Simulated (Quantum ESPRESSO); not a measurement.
# Electron bands of NaC

NaC, orthorhombic, space group Immm (No. 71), with a = 4.189 Å, b = 5.386 Å and c = 6.401 Å. These bands were computed with PBE in Quantum ESPRESSO (a plane-wave cutoff of 1034 eV). Dots are the computed points. Zero is the top of the valence band.

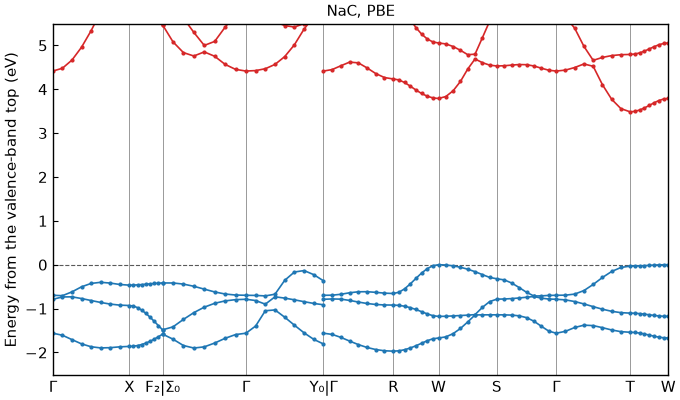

On the lines shown, the highest filled state is at W, the lowest empty one at T. That makes an indirect gap of 3.48 eV. Vertical transitions start at 3.52 eV, at T. The top valence bands (3 of them) reach down to −2.0 eV. PBE as a rule gives too small a gap, so the measured one is probably larger.

Measured cost of this study's runs, whether or not they are used above (Quantum ESPRESSO's pw.x, PBE, NaC, 4 atoms, cutoff 76 Ry), all on 4 MPI ranks of Arm Neoverse V1, shared host:

| run | k-mesh | wall time |
| --- | --- | --- |
| SCF | 6×6×6 | 22 s |
| bands at fixed density | – | 12 s |

Each time is that of one step. Some steps read the files of earlier runs, which need not all be listed here.

[This study's Quantum ESPRESSO runs used version 7.5.]
